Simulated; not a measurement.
# Tuning the hybrid under G0W0: InP (F-43m), part 2 of 2

Aim: G0W0 for InP (F-43m) as the exact-exchange fraction of the start is raised.

G0W0 on a series of starts, plane waves, PAW. Known limits of the many-body steps: not at the basis limit; no spin-orbit coupling; coarse k mesh.

So far. Step 5 (Start PBE with 40 % exact exchange): Against the run with 6×6×6 mesh, 210 empty bands, screening to 150 eV, PAW set soft_1 files on PBE with 20 % exact exchange, the gap moves by +0.42 eV, while the start moved by +1.21 eV.

In doubt: masses and optical values from hybrid runs of this build are listed as unsure, which bears on the screening that GW takes from such a start.

### 6. Start PBE with 60 % exact exchange

This step: G0W0 on PBE (exact-exchange fraction 0.6), plane waves, PAW; PAW set soft_1.

Input file input.yaml:

```yaml
crystal:
  lattice:
    - [0.0, 2.93435, 2.93435]
    - [2.93435, 0.0, 2.93435]
    - [2.93435, 2.93435, 0.0]
  atoms:
    - { symbol: In, position: [0.0, 0.0, 0.0] }
    - { symbol: P, position: [0.25, 0.25, 0.25] }
kpoints:
  mp_grid: { grid: [6, 6, 6] }
hamiltonian:
  xc: { exchange: pbe, correlation: pbe, exx: { coeff: 0.6 } }
  pseudopotentials: { kind: paw, paw: { folder: soft_1 } }
scf:
  occupations: { method: fixed }
gw:
  n_empty_bands: 210
  ecut_chi: 150.0
  qp_bands: [v2, c2]
  qp_kpoints: band_edges
  screening: { model: contour_deformation }
```

The run is started by

```bash
$ dft run input.yaml --threads 3 --pin off --max-ram 92160MiB --backend cuda --events-out ev --progress --plain --runs-dir out --devices 1 --max-vram 13GiB
```

Numbers of over 12 decimals in the logs are rounded to 6 here.

Output:

```text
GPUs: using 1 of 1 available (devices: 1).
[...]
GPU FFT provider: cuFFT
GPU libraries: cuBLAS 13.8.2, cuFFT 12.4.0, cuSOLVER 12.3.4
Crystal: 2 atoms, lattice volume = 50.532 Å³
Basis set: ecut = 420 eV, 965 PW (Γ)
Bands: 13, of which v1, the nominal top of the filled ones, is band 9 counted from 1 (8 counted from 0)
Symmetry: 24 space group operations
[...]
k-points: 16 of 216 (time reversal used)
[...]
1    10     10.4780    -8.5081    -3.5549   -11.0901  0.8488     9.5100     9.5052  root
     1    11     13.3419    -7.0769    -3.7835    -9.8032  0.8407    12.2920    12.2846  root
[...]
12     8      2.1722   -15.5415     1.3846   -15.2375  0.8255     3.2450     3.2528  root
    12     9      2.1722   -15.5415     1.3846   -15.2375  0.8255     3.2450     3.2528  root
    12    10      9.9696    -5.9360    -3.2272    -8.3467  0.8589     9.1565     9.1530  root
    12    11     10.8021    -7.0000    -3.4549    -9.5452  0.8539     9.8967     9.8924  root
[key lines of the parts left out:]
Free energy (F): -6363.851952 eV
Fermi energy:    5.064036 eV
```

Elapsed: 69 s, on 1 × NVIDIA H100 80GB HBM3 (shared by 6 runs) with 3 threads of AMD EPYC 7R13 (Zen 3), shared host; peak memory 1.4 GiB.

This step gave:

```yaml
bands_summed: 219
rpa_eps_infinity_on_this_mesh_eigenvalues: 4.723, 4.723, 4.723
plane_waves_in_the_screening_matrix: 181
g0w0_gap_on_the_mesh: 2.499 eV
k_of_the_valence_top: 0, 0, 0
k_of_the_conduction_bottom: 0, 0, 0
starting_gap_on_the_mesh: 4.307 eV
least_direct_g0w0_gap_on_the_computed_points: 2.499 eV
```

Against the run with 6×6×6 mesh, 210 empty bands, screening to 150 eV, PAW set soft_1 files on PBE with 40 % exact exchange, the gap moves by +0.40 eV, while the start moved by +1.30 eV.

### 7. Start PBE with 75 % exact exchange

This step: G0W0 on PBE (exact-exchange fraction 0.75), plane waves, PAW; PAW set soft_1.

input.yaml: that of step 6 with these lines changed.

```diff
@@ -11,3 +11,3 @@
 hamiltonian:
-  xc: { exchange: pbe, correlation: pbe, exx: { coeff: 0.6 } }
+  xc: { exchange: pbe, correlation: pbe, exx: { coeff: 0.75 } }
   pseudopotentials: { kind: paw, paw: { folder: soft_1 } }
```

Output:

```text
GPUs: using 1 of 1 available (devices: 1).
[...]
GPU FFT provider: cuFFT
GPU libraries: cuBLAS 13.8.2, cuFFT 12.4.0, cuSOLVER 12.3.4
Crystal: 2 atoms, lattice volume = 50.532 Å³
Basis set: ecut = 420 eV, 965 PW (Γ)
Bands: 13, of which v1, the nominal top of the filled ones, is band 9 counted from 1 (8 counted from 0)
Symmetry: 24 space group operations
[...]
k-points: 16 of 216 (time reversal used)
[...]
1    10     10.9541    -8.2438    -3.4613   -10.4275  0.8615     9.6835     9.6765  root
     1    11     13.8189    -6.9616    -3.6436    -9.2338  0.8546    12.4576    12.4475  root
[...]
12     8      1.5205   -15.5579     1.2729   -15.8805  0.8410     3.1022     3.1159  root
    12     9      1.5205   -15.5579     1.2729   -15.8805  0.8410     3.1022     3.1159  root
    12    10     10.2852    -5.7985    -3.1234    -7.9183  0.8709     9.2859     9.2816  root
    12    11     11.2009    -6.8137    -3.3381    -8.9954  0.8667    10.0504    10.0445  root
[key lines of the parts left out:]
Free energy (F): -6366.400945 eV
Fermi energy:    4.531199 eV
```

Run time: 60 s. Hardware: 1 × NVIDIA H100 80GB HBM3 (shared by 6 runs) with 3 threads; peak memory 1.4 GiB; 69 s of CPU time.

Numbers from this step:

```yaml
bands_summed: 219
rpa_eps_infinity_on_this_mesh_eigenvalues: 4.129, 4.129, 4.129
plane_waves_in_the_screening_matrix: 181
g0w0_gap_on_the_mesh: 2.791 eV
k_of_the_valence_top: 0, 0, 0
k_of_the_conduction_bottom: 0, 0, 0
starting_gap_on_the_mesh: 5.328 eV
least_direct_g0w0_gap_on_the_computed_points: 2.791 eV
```

Against the run with 6×6×6 mesh, 210 empty bands, screening to 150 eV, PAW set soft_1 files on PBE with 60 % exact exchange, the gap moves by +0.29 eV, while the start moved by +1.02 eV.

### 8. Start Hartree-Fock

This step: G0W0 on Hartree-Fock, plane waves, PAW; PAW set soft_1.

input.yaml: that of step 7 with these lines changed.

```diff
@@ -11,3 +11,3 @@
 hamiltonian:
-  xc: { exchange: pbe, correlation: pbe, exx: { coeff: 0.75 } }
+  xc: hf
   pseudopotentials: { kind: paw, paw: { folder: soft_1 } }
```

Output:

```text
GPUs: using 1 of 1 available (devices: 1).
[...]
GPU FFT provider: cuFFT
GPU libraries: cuBLAS 13.8.2, cuFFT 12.4.0, cuSOLVER 12.3.4
Crystal: 2 atoms, lattice volume = 50.532 Å³
Basis set: ecut = 420 eV, 965 PW (Γ)
Bands: 13, of which v1, the nominal top of the filled ones, is band 9 counted from 1 (8 counted from 0)
Symmetry: 24 space group operations
[...]
k-points: 16 of 216 (time reversal used)
[...]
1    10     13.2435    -7.9700    -3.1477    -7.9984  0.8798    10.1547    10.1242  root
     1    11     16.1350    -6.7919    -3.2562    -6.7994  0.8745    12.9259    12.8864  root
[...]
12     8      1.8627   -15.6486     1.2904   -15.6298  0.8630     3.1275     3.1343  root
    12     9      1.8627   -15.6486     1.2904   -15.6298  0.8630     3.1275     3.1343  root
    12    10     12.4477    -5.6270    -2.8046    -5.6454  0.8881     9.6857     9.6615  root
    12    11     13.4387    -6.6105    -2.9999    -6.6271  0.8846    10.4832    10.4553  root
[key lines of the parts left out:]
Free energy (F): -6282.897878 eV
Fermi energy:    5.028264 eV
```

Wall time 74 s (1 × NVIDIA H100 80GB HBM3 (shared by 6 runs) with 3 threads); peak memory 1.4 GiB.

This step gave:

- bands summed: 219
- RPA ε∞ on this mesh (eigenvalues): 3.411, 3.411, 3.411
- plane waves in the screening matrix: 181
- G0W0 gap on the mesh: 3.206 eV
- k of the valence top: 0, 0, 0
- k of the conduction bottom: 0, 0, 0
- starting gap on the mesh: 7.140 eV
- least direct G0W0 gap on the computed points: 3.206 eV

Against the run with 6×6×6 mesh, 210 empty bands, screening to 150 eV, PAW set soft_1 files on PBE with 75 % exact exchange, the gap moves by +0.41 eV, while the start moved by +1.81 eV.

### 9. The series

All with 6×6×6 mesh, 210 empty bands, screening to 150 eV, PAW set soft_1 files. The hybrids mix exact exchange into PBE; the row at zero is PBE, and that at one is Hartree-Fock, without correlation. Times are wall times on 1 × NVIDIA H100 80GB HBM3 (shared by 6 runs) with 3 threads of AMD EPYC 7R13 (Zen 3), shared host, good to a factor of about two.

```
exact-exchange fraction  starting gap (eV)  G0W0 gap (eV)  shift (eV)  mean RPA ε∞  time
                      0               0.69           1.19       +0.50        20.64  15 s
                   0.05               0.95           1.33       +0.37        14.40  24 s
                    0.2               1.79           1.67       −0.12         8.48  58 s
                    0.4               3.01           2.10       −0.91         5.96  51 s
                    0.6               4.31           2.50       −1.81         4.72  69 s
                   0.75               5.33           2.79       −2.54         4.13  60 s
                      1               7.14           3.21       −3.93         3.41  74 s
```

The parts of the quasiparticle energy at the two band edges (eV; QP = start + Σx + Σc − Vxc):

```
         run               edge  start      Σx     Σc     Vxc     Z    QP
         PBE        valence top   6.99  -16.66   1.11  -15.07  0.74  6.50
         PBE  conduction bottom   7.68  -10.33  -3.73  -14.07  0.76  7.68
Hartree-Fock        valence top   5.03  -16.80   0.87  -16.76  0.87  5.87
Hartree-Fock  conduction bottom  12.17   -8.42  -3.13   -8.46  0.88  9.07
```

For a hybrid start, Vxc holds its share of exact exchange.

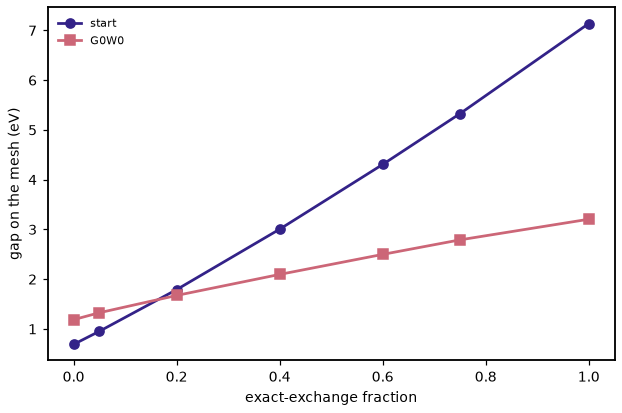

Starting and G0W0 gaps against the exact-exchange fraction.

### 10. What came out

```json
{
  "PBE": "start 0.69 eV, G0W0 1.19 eV",
  "PBE with 5 % exact exchange": "start 0.95 eV, G0W0 1.33 eV",
  "PBE with 20 % exact exchange": "start 1.79 eV, G0W0 1.67 eV",
  "PBE with 40 % exact exchange": "start 3.01 eV, G0W0 2.10 eV",
  "PBE with 60 % exact exchange": "start 4.31 eV, G0W0 2.50 eV",
  "PBE with 75 % exact exchange": "start 5.33 eV, G0W0 2.79 eV",
  "Hartree-Fock": "start 7.14 eV, G0W0 3.21 eV",
  "known limits": "not at the basis limit; no spin-orbit coupling; coarse k mesh"
}
```

In words: From 0 to 1 the starting gap changes by +6.45 eV and the G0W0 gap by +2.02 eV, while the mean ε∞ goes from 20.64 to 3.41. Bands and cutoff are finite, so the gap is not at the basis limit. The miss can reach some tenths of an eV and take either sign; the mesh is an error of its own. The 6×6×6 mesh is coarse for this cell (its supercell is 25 Å along the shortest edge). The RPA ε∞ on it, from the PBE start, is 20.64; such meshes misread the long-range screening, most where the gap is narrow. The program warns that the mesh is coarse for exact exchange, which bears on the hybrid start's gap. The many-body steps are scalar-relativistic: spin-orbit coupling is not in them.

[Paths, hosts, dates, memory and timing lines, banners, echoed tables and standing remarks are left out of the program output.]

[Logs are printed without paths, hosts, clocks, repeated set-up lines and the standing remarks that a program may print on its own settings, such as how far it seeks lower states.]

[Runs of the session that timed out or met a known fault of the program may be left out.]

[Cells called generated may have been cut or substituted from an entry of the Crystallography Open Database or the Materials Project.]

[Hosts, paths, dates, database ids (printed as entryN), source tags and the programs' standing remarks are cut or masked in the printed files.]
